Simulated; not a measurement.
# C2H7BrSi: single points with varied inputs, part 2 of 2

Gaussian basis; the settings change from run to run.

## 7. revPBE0/def2-TZVP

Set apart from the defaults: atoms shaken by 0.08 Å.

Input file in.yaml:

```yaml
crystal:
  periodic: [false, false, false]
  atoms:
    - {symbol: C, position_ang: [-0.886249, 1.266826, -0.267200]}
    - {symbol: Si, position_ang: [-0.435884, -0.615421, -0.135236]}
    - {symbol: C, position_ang: [1.206102, -0.846477, 0.429518]}
    - {symbol: Br, position_ang: [-0.720302, -1.259118, -2.212038]}
    - {symbol: H, position_ang: [-0.204836, 1.723626, -0.595292]}
    - {symbol: H, position_ang: [-0.845118, 1.633876, 0.929744]}
    - {symbol: H, position_ang: [-1.863447, 1.427935, -0.471507]}
    - {symbol: H, position_ang: [-1.508727, -1.346141, 0.613403]}
    - {symbol: H, position_ang: [2.005310, -0.224753, -0.158196]}
    - {symbol: H, position_ang: [1.421152, -0.401138, 1.698869]}
    - {symbol: H, position_ang: [1.644281, -1.866866, 0.608601]}
basis:
  gaussian: {orbitals: def2-TZVP}
hamiltonian: {xc: {name: revPBE0}}
output: {forces: true}
```

Launch:

```
dft run in.yaml --threads 4 --pin off --events-out ev --progress --plain --max-ram 10444MiB
```

The program printed (excerpt; [...] marks lines left out):

```text
Functional definition: revPBE0
  name "revPBE0"
  cite "Zhang & Yang, Phys. Rev. Lett. 80, 890 (1998) doi:10.1103/PhysRevLett.80.890"
  cite "Adamo & Barone, J. Chem. Phys. 110, 6158 (1999) doi:10.1063/1.478522"
  cite "Perdew, Burke & Ernzerhof, Phys. Rev. Lett. 77, 3865 (1996) doi:10.1103/PhysRevLett.77.3865"
[...]
1349 factors; their error is unknown
[...]
mean field -80105.52138985 eV, -2943.8236136043 hartree, gradient 2.0e-5 eV, S^2 0.000000; 0 other end points of the search recorded, 0 dependent functions left out
[...]
reference -80105.52142996 eV, -2943.8236150783 hartree; 34, 34 occupied and 155, 155 virtual orbitals, 1349 factors
Total energy: -80105.52142996 eV, -2943.8236150783 hartree
Atom 0 at    -0.886249     1.266826    -0.267200 Å, force    -6.093731    -7.642385    10.469996 eV/Å
Atom 1 at    -0.435884    -0.615421    -0.135236 Å, force    -3.150858     1.849268    -0.348360 eV/Å
Atom 2 at     1.206102    -0.846477     0.429518 Å, force     5.518449     1.006778     4.298308 eV/Å
Atom 3 at    -0.720302    -1.259118    -2.212038 Å, force     0.105337    -0.601584    -0.940355 eV/Å
Atom 4 at    -0.204836     1.723626    -0.595292 Å, force     9.441113     7.017550    -5.786844 eV/Å
Atom 5 at    -0.845118     1.633876     0.929744 Å, force    -0.099761    -0.977784    -2.665602 eV/Å
Atom 6 at    -1.863447     1.427935    -0.471507 Å, force    -2.826544     0.715655    -1.480043 eV/Å
Atom 7 at    -1.508727    -1.346141     0.613403 Å, force     0.354097     0.065488     0.085777 eV/Å
Atom 8 at     2.005310    -0.224753    -0.158196 Å, force    -1.493994    -1.155342     0.893360 eV/Å
Atom 9 at     1.421152    -0.401138     1.698869 Å, force    -1.093000    -1.001066    -3.834691 eV/Å
Atom 10 at     1.644281    -1.866866     0.608601 Å, force    -0.661107     0.723423    -0.691545 eV/Å
Dipole moment:     0.258697     0.141982     0.384832 e Å
```

Wall time 2.4 s (4 threads of Intel Xeon at 2.60GHz, shared host); peak memory 0.52 GiB.

Largest force 14.323 eV/Å, dipole 2.33 D.

## 8. B2PLYP/cc-pVDZ

Input file in.yaml:

```yaml
crystal:
  periodic: [false, false, false]
  atoms:
    - {symbol: C, position_ang: [-0.902419, 1.293798, -0.144492]}
    - {symbol: Si, position_ang: [-0.423686, -0.503464, -0.117536]}
    - {symbol: C, position_ang: [1.324027, -0.770916, 0.460416]}
    - {symbol: Br, position_ang: [-0.608956, -1.312400, -2.196993]}
    - {symbol: H, position_ang: [-0.230052, 1.863299, -0.789963]}
    - {symbol: H, position_ang: [-0.848224, 1.711892, 0.864990]}
    - {symbol: H, position_ang: [-1.921598, 1.419981, -0.514338]}
    - {symbol: H, position_ang: [-1.375724, -1.287636, 0.710108]}
    - {symbol: H, position_ang: [2.028587, -0.230805, -0.175912]}
    - {symbol: H, position_ang: [1.439293, -0.410179, 1.486761]}
    - {symbol: H, position_ang: [1.584050, -1.830773, 0.437559]}
basis:
  gaussian: {orbitals: cc-pVDZ}
hamiltonian: {xc: {name: B2PLYP}}
output: {forces: true}
```

Same command.

The program printed (excerpt; [...] marks lines left out):

```text
Functional definition: B2PLYP
  name "B2PLYP"
  cite "Grimme, J. Chem. Phys. 124, 034108 (2006) doi:10.1063/1.2148954"
  cite "Becke, Phys. Rev. A 38, 3098 (1988) doi:10.1103/PhysRevA.38.3098"
  cite "Lee, Yang & Parr, Phys. Rev. B 37, 785 (1988) doi:10.1103/PhysRevB.37.785"
[...]
1062 factors; integrals over basis functions are off by at most 9.6e-4 eV
[...]
mean field -80090.71585137 eV, -2943.2795201007 hartree, gradient 3.4e-6 eV, S^2 0.000000; 0 other end points of the search recorded, 0 dependent functions left out
16 core orbitals not correlated: weight in the atoms' cores, before any rotation towards them, 1.000 or more for the frozen orbitals, at most 0.000 for the correlated occupied ones
reference -80090.71601119 eV, -2943.2795259741 hartree; 18, 18 occupied and 74, 74 virtual orbitals, 1062 factors
second order -17.29856124 eV of doubles, -0.00000000 eV of singles
[...]
Atom 1 at    -0.423686    -0.503464    -0.117536 Å, force    -0.165547    -0.111642     0.228318 eV/Å
Atom 2 at     1.324027    -0.770916     0.460416 Å, force     0.055706    -0.002212     0.028416 eV/Å
Atom 3 at    -0.608956    -1.312400    -2.196993 Å, force    -0.039530    -0.174473    -0.450035 eV/Å
Atom 4 at    -0.230052     1.863299    -0.789963 Å, force     0.185793     0.163152    -0.177704 eV/Å
Atom 5 at    -0.848224     1.711892     0.864990 Å, force     0.011990     0.123969     0.278724 eV/Å
Atom 6 at    -1.921598     1.419981    -0.514338 Å, force    -0.288940     0.040286    -0.102455 eV/Å
Atom 7 at    -1.375724    -1.287636     0.710108 Å, force    -0.065027    -0.047998     0.075518 eV/Å
Atom 8 at     2.028587    -0.230805    -0.175912 Å, force     0.200042     0.150015    -0.173830 eV/Å
Atom 9 at     1.439293    -0.410179     1.486761 Å, force     0.040191     0.097710     0.286344 eV/Å
Atom 10 at     1.584050    -1.830773     0.437559 Å, force     0.077350    -0.299380    -0.003097 eV/Å
Dipole moment:     0.143674     0.263917     0.372047 e Å
```

Run time: 3.5 s. Hardware: 4 threads of Intel Xeon at 2.60GHz, shared host; peak memory 0.29 GiB.

Largest force 0.484 eV/Å, dipole 2.30 D.

## 9. LC-wPBE/STO-3G

Changes to in.yaml since step 8:

```diff
@@ -15,4 +15,4 @@
 basis:
-  gaussian: {orbitals: cc-pVDZ}
-hamiltonian: {xc: {name: B2PLYP}}
+  gaussian: {orbitals: STO-3G}
+hamiltonian: {xc: {name: LC-wPBE}}
 output: {forces: true}
```

Same command.

The program printed (excerpt; [...] marks lines left out):

```text
Functional definition: LC-wPBE
  name "LC-wPBE"
  cite "Vydrov & Scuseria, J. Chem. Phys. 125, 234109 (2006) doi:10.1063/1.2409292"
  cite "Heyd & Scuseria, J. Chem. Phys. 120, 7274 (2004) doi:10.1063/1.1668634"
  cite "Ernzerhof & Perdew, J. Chem. Phys. 109, 3313 (1998) doi:10.1063/1.476928"
  cite "Perdew, Burke & Ernzerhof, Phys. Rev. Lett. 77, 3865 (1996) doi:10.1103/PhysRevLett.77.3865"
  parent pbe
[...]
514 factors; integrals over basis functions are off by at most 2.7e-5 eV
222 factors; integrals over basis functions are off by at most 2.5e-6 eV
[...]
mean field -79217.43452340 eV, -2911.1870232291 hartree, gradient 7.3e-5 eV, S^2 0.000000; 0 other end points of the search recorded, 0 dependent functions left out
[...]
reference -79217.43452340 eV, -2911.1870232293 hartree; 34, 34 occupied and 10, 10 virtual orbitals, 514 factors
[...]
Atom 1 at    -0.423686    -0.503464    -0.117536 Å, force    -0.842767    -1.002760    -0.320743 eV/Å
Atom 2 at     1.324027    -0.770916     0.460416 Å, force    -0.155135     0.134357     0.051686 eV/Å
Atom 3 at    -0.608956    -1.312400    -2.196993 Å, force     0.072717     0.279923     0.688028 eV/Å
Atom 4 at    -0.230052     1.863299    -0.789963 Å, force    -0.041709     0.052444     0.031594 eV/Å
Atom 5 at    -0.848224     1.711892     0.864990 Å, force    -0.021321     0.047010    -0.079050 eV/Å
Atom 6 at    -1.921598     1.419981    -0.514338 Å, force    -0.006634     0.039775     0.005686 eV/Å
Atom 7 at    -1.375724    -1.287636     0.710108 Å, force     0.727446     0.632119    -0.520035 eV/Å
Atom 8 at     2.028587    -0.230805    -0.175912 Å, force     0.042790    -0.026020     0.054418 eV/Å
Atom 9 at     1.439293    -0.410179     1.486761 Å, force     0.068180    -0.035834    -0.054902 eV/Å
Atom 10 at     1.584050    -1.830773     0.437559 Å, force     0.036769    -0.000534     0.017421 eV/Å
Dipole moment:     0.083848     0.230079     0.476766 e Å
```

It took 0.65 s on 4 threads of Intel Xeon at 2.60GHz, shared host.

Largest force 1.349 eV/Å, dipole 2.57 D.

## 10. SPW92/6-31G

Options: high accuracy, the search for lower states set to full.

Changes to in.yaml since step 9:

```diff
@@ -15,4 +15,5 @@
 basis:
-  gaussian: {orbitals: STO-3G}
-hamiltonian: {xc: {name: LC-wPBE}}
-output: {forces: true}
+  gaussian: {orbitals: 6-31G}
+hamiltonian: {xc: {name: SPW92}}
+accuracy: high
+scf: {lower_state_search: full}
```

Same command.

The program printed:

```text
Functional definition: SPW92
  name "SPW92"
  cite "Dirac, Proc. Camb. Phil. Soc. 26, 376 (1930) doi:10.1017/S0305004100016108"
  cite "Slater, Phys. Rev. 81, 385 (1951) doi:10.1103/PhysRev.81.385"
  cite "Perdew & Wang, Phys. Rev. B 45, 13244 (1992) doi:10.1103/PhysRevB.45.13244"
  exchange = slater_x
  correlation = pw_c
1694 factors; integrals over basis functions are off by at most 6.1e-9 eV
mean field evaluation 1: about -79940.8441 eV, gradient 6.9e1 eV
mean field evaluation 2: about -79940.8185 eV, gradient 6.9e1 eV
mean field evaluation 4: about -79951.9410 eV, gradient 8.7e0 eV
mean field evaluation 8: about -79952.2031 eV, gradient 6.5e-2 eV
mean field evaluation 16: about -79952.2032 eV, gradient 3.2e-6 eV
mean field -79952.20316246 eV, -2938.1892726708 hartree, gradient 7.9e-8 eV, S^2 0.000000; 0 other end points of the search recorded, 0 dependent functions left out
reference -79952.20316540 eV, -2938.1892727787 hartree; 34, 34 occupied and 40, 40 virtual orbitals, 1694 factors
Total energy: -79952.20316540 eV, -2938.1892727787 hartree
```

Wall time 1.2 s (4 threads of Intel Xeon at 2.60GHz, shared host).

## 11. All runs side by side

| level | charge | multiplicity | geometry | functions | energy (eV) | time |
| --- | --- | --- | --- | --- | --- | --- |
| B2PLYP/def2-mTZVP | 0 | 1 | relaxed | 117 | -80097.338 | 3.5 s |
| B3LYP/cc-pVTZ-DK | -1 | 2 | shaken | 235 | -81003.489 | 46 s |
| B97M-V/6-31G* | 0 | 1 | relaxed | 98 | -80090.663 | 2.8 s |
| HSE06/def2-TZVPP | 0 | 1 | shaken | 250 | -80100.832 | 4.1 s |
| r2SCAN/def2-SVP | 0 | 1 | relaxed | 113 | -80099.399 | 2.3 s |
| revPBE0/def2-TZVP | 0 | 1 | shaken | 189 | -80105.521 | 2.4 s |
| B2PLYP/cc-pVDZ | 0 | 1 | relaxed | 108 | -80095.387 | 3.5 s |
| LC-wPBE/STO-3G | 0 | 1 | relaxed | 44 | -79217.435 | 0.65 s |
| SPW92/6-31G | 0 | 1 | relaxed | 74 | -79952.203 | 1.2 s |

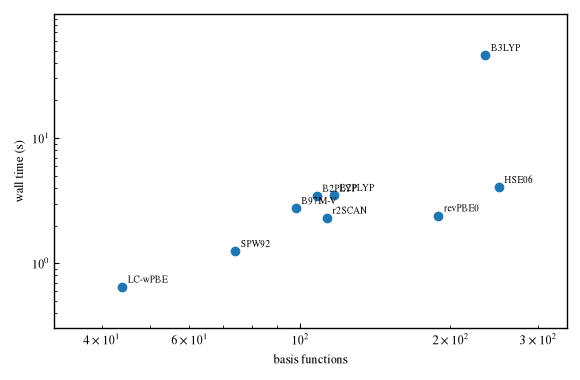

Wall time against the number of basis functions (shared host).

## 12. Results

This closing draws on all 2 parts.

```
                                         quantity                   value
                                             runs                       9
                                         quickest  LC-wPBE/STO-3G, 0.65 s
                                          slowest  B3LYP/cc-pVTZ-DK, 46 s
spread of total energies, same state and geometry                882.0 eV
                  dipole, same state and geometry          2.30 to 2.57 D
```

In words: Run time spans a factor of 71, from LC-wPBE/STO-3G to B3LYP/cc-pVTZ-DK. The jobs differ in tasks and options as well as level. Total energies at one charge and spin differ by 882 eV between levels, so only differences within one level mean anything. At the PBE0-D4/def2-TZVP geometry and in the same state, runs without warnings or point charges leave forces up to 1.35 eV/Å (LC-wPBE/STO-3G), against 14.3 eV/Å where the atoms were moved. At that geometry and state the dipole changes by 12 % between the lowest and highest value.
